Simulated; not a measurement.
# Energy of MgO along a strain of the cell

System: MgO (P6₃mc, 8 atoms in the cell).
Method: DFT PBEsol, scalar-relativistic, plane waves, PAW, PAW set soft_1, no spin polarisation.

The 7 runs differ only in the geometry, by a strain of the cell at fixed fractional positions. Against run 4, the strain is εzz = η. The structure derives from a Materials Project entry.

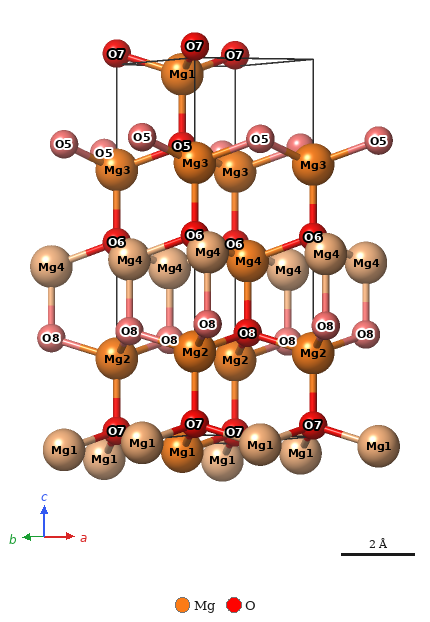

Figure 1. The structure of run 4 (ball-and-stick view of the cell of the calculation, seen at an oblique angle; neighbours outside the cell are drawn fainter; atoms are numbered from 1 in the order of the input). An atom can appear more than once, as a periodic image.

**Input of run 4**
```yaml
crystal:
  lattice:
    - [3.3097, 0.0, 0.0]
    - [-1.65485, 2.8662842789, 0.0]
    - [0.0, 0.0, 10.4160299547]
  atoms:
    - { symbol: Mg, position: [0.3333333333, 0.6666666667, 0.9695925587] }
    - { symbol: Mg, position: [0.0, 0.0, 0.2209429155] }
    - { symbol: Mg, position: [0.0, 0.0, 0.7209429155] }
    - { symbol: Mg, position: [0.6666666667, 0.3333333333, 0.4695925587] }
    - { symbol: O, position: [0.3333333333, 0.6666666667, 0.7799203897] }
    - { symbol: O, position: [0.0, 0.0, 0.5295423161] }
    - { symbol: O, position: [0.0, 0.0, 0.0295423161] }
    - { symbol: O, position: [0.6666666667, 0.3333333333, 0.2799203897] }
basis:
  ecutwfc: 520.0
kpoints:
  mp_grid: { grid: [9, 9, 4] }
hamiltonian:
  xc: pbesol
  pseudopotentials: { kind: paw, paw: { folder: soft_1 } }
scf:
  occupations: { method: gaussian, width: 0.05 }
output:
  forces: true
  stress: true
  eigenvalues: true
```

Command:
```bash
dft run input.yaml --threads 2 --pin off --max-ram 4096MiB --backend cpu --events-out ev --progress --plain --runs-dir out
```

Run 6 differs from it as follows:
```diff
-    - [0.0, 0.0, 10.4160299547]
+    - [0.0, 0.0, 10.9716]
```

**Results, with one run withheld**

```tsv
run	strain parameter η (%)	free energy per atom, from the lowest run given (meV)	pressure (GPa)	gap on the mesh (eV)
1	−8.0005	70.09	8.22	3.49
2	−5.3334	26.51	3.36	3.41
3	−2.6664	4.63	−0.55	3.33
4	0.0000	0.00	−3.70	3.25
5	2.6668	9.07	−6.25	3.16
6	5.3338	?	?	?
7	7.9999	57.58	−9.94	2.93
```

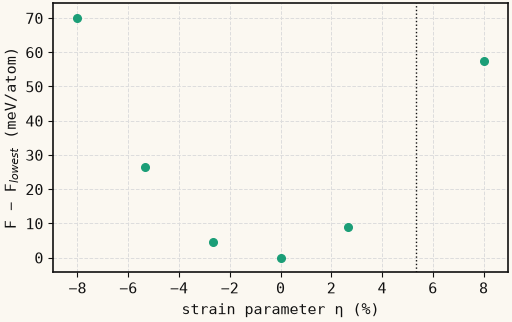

Figure 2. Free energy per atom of the runs given; the dotted line marks run 6.

What should run 6 give?

A cubic polynomial in the coordinate, fitted to the 6 runs given, misses them by at most 0.27 meV per atom. With x = η + 0.8889, it reads F = −0.39285 − 0.74161 x + 1.0782 x² − 0.029413 x³ (meV per atom). At run 6 it gives 29.66 meV per atom, and the run itself gives 29.02. The fit has its minimum at η = −0.5400 %. The fit misses that run by 0.64 meV per atom. The gap on the mesh goes, without turning, from 3.49 eV in run 1 to 2.93 eV in run 7; run 6 has 3.08 eV. These are gaps of this functional on this mesh, which can miss the band edges; they aren't the measured gap.

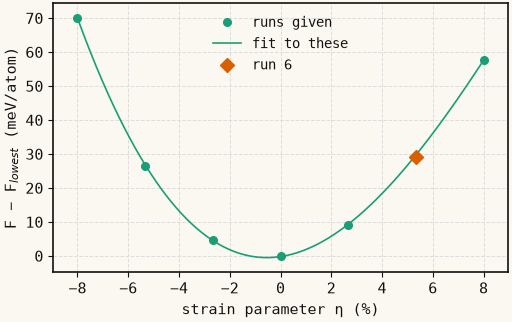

Figure 3. The fit and the withheld run.

**Output, shortened to warnings, some set-up lines, iterations and results (run 6)**
```
Warning: [file] the record states the generating functional pbe (its physics header spells it `PBE`), which answers neither for hamiltonian.xc's functional nor for the pbesol family's — results may be inconsistent (PPs are generated against a specific XC)
Warning: [file] the record states the generating functional pbe (its physics header spells it `PBE`), which answers neither for hamiltonian.xc's functional nor for the pbesol family's — results may be inconsistent (PPs are generated against a specific XC)
Basis set: ecut = 520 eV, 2813 PW (Γ), exchange–correlation on 50×50×180 points (8 copies of the dense FFT grid, shifted against one another)
Symmetry: 12 space group operations
k-points: 36 of 324 (time reversal used)
Initial density: superposition of atomic densities (chi_scale 0.1, normalization cell, long waves kept (reshape's long-wave potential 0.00 eV rms))
[...]
SCF iter   1: F=—  HF=-9902.739814 eV  |F-HF|=—  |Δ(HF+E_count)|=         —  Δρ=6.53e-2  dr2=3.19e0  ethr=3.10e-3  ⟨swp⟩=6.4  Hψ=6464  notcnv=0
SCF iter   2: F=—  HF=-9902.214690 eV  |F-HF|=—  |Δ(HF+E_count)|=   5.25e-1  Δρ=3.36e-2  dr2=1.11e0  ethr=3.10e-3  ⟨swp⟩=2.6  Hψ=2737  notcnv=0  defer=132
SCF iter   3: F=—  HF=-9902.127671 eV  |F-HF|=—  |Δ(HF+E_count)|=   8.70e-2  Δρ=5.89e-3  dr2=4.58e-2  ethr=1.74e-3  ⟨swp⟩=3.0  Hψ=2465  notcnv=0  defer=132
SCF iter   4: F=—  HF=-9902.131655 eV  |F-HF|=—  |Δ(HF+E_count)|=   3.98e-3  Δρ=1.38e-3  dr2=1.80e-3  ethr=7.16e-5  ⟨swp⟩=3.0  Hψ=2471  notcnv=0  defer=132
SCF iter   5: F=—  HF=-9902.133515 eV  |F-HF|=—  |Δ(HF+E_count)|=   1.86e-3  Δρ=3.57e-4  dr2=9.11e-5  ethr=2.80e-6  ⟨swp⟩=2.0  Hψ=1740  notcnv=0  defer=60
SCF iter   6: F=—  HF=-9902.133557 eV  |F-HF|=—  |Δ(HF+E_count)|=   4.22e-5  Δρ=6.83e-5  dr2=3.05e-6  ethr=1.42e-7  ⟨swp⟩=2.2  Hψ=2002  notcnv=0  defer=60
SCF iter   7: F=-9902.133564 eV  HF=-9902.133564 eV  |F-HF|=8.66e-8  |Δ(HF+E_count)|=   6.76e-6  Δρ=9.34e-6  dr2=9.78e-8  ethr=1.56e-10  ⟨swp⟩=9.2  Hψ=6997  notcnv=0
SCF 1 converged in 7 iterations: F = -9902.133564 eV  dr2 = 9.78e-8
SCF converged after 7 iterations
Free energy (F): -9902.133564 eV
Harris-Foulkes:  -9902.133564 eV  (|F-HF|=8.66e-8)
Internal energy: -9902.133564 eV  (E = F + TS)
E sigma→0 (E₀):  -9902.133564 eV
Fermi energy:    5.267485 eV
--- Per-component energies (eV) ---
  E_band       = -1403.356554
  E_kinetic    = 955.766582
  E_local      = -8033.709582  (includes V_loc(G=0)·N_el)
  E_nonlocal   = 991.376501
  E_hartree    = 2762.534145
  E_xc         = -391.060886
  E_vxc        = -503.311254  (∫ρ·V_xc dr)
  E_paw        = -1785.053741  (= ΣΔE_a)
  E_vpaw       = -338.543136  (= ΣTr[D̂ρ^β])
  E_aug_tail   = 0.000795  (compensation charges beyond the density's cutoff)
  E_ewald      = -4402.363978
  E_core_change = 0.376601  (= ΣΔE_core)
  E_smearing   = -0.000000  (= −TS)
  E_closure    = 0.000000  (closes the sum)
  Σ components = -9902.133564   (vs F -9902.133564, Δ=0.00e0)
--- Forces (eV/Å), atoms counted from 1 ---
  atom   1  Mg    -0.00000000     0.00000000    -0.18020123
  atom   2  Mg    -0.00000000     0.00000000    -0.18184656
  atom   3  Mg    -0.00000000    -0.00000000    -0.18184656
  atom   4  Mg    -0.00000000    -0.00000000    -0.18020123
  atom   5  O      0.00000000     0.00000000     0.20178118
  atom   6  O      0.00000000     0.00000000     0.16036152
  atom   7  O      0.00000000    -0.00000000     0.16036152
  atom   8  O      0.00000000    -0.00000000     0.20178118
  max |Σ_I F_I| component: 1.90e-4 eV/Å
--- Stress (GPa, compression-positive) ---
       -6.459229       0.000000       0.000000
        0.000000      -6.459229       0.000000
        0.000000       0.000000     -11.962991
  P = ⅓ Tr σ = -8.2938 GPa (-82.938 kbar)
```

The program warns: the PAW datasets were made with another functional.

Timing: 7 timed runs behind this (PBEsol single point; inputs of 8 atoms) needed 13 to 17 s of wall time each (median 14 s), on 2 threads of Arm Neoverse N1. The hosts were shared, and the program was a development build.
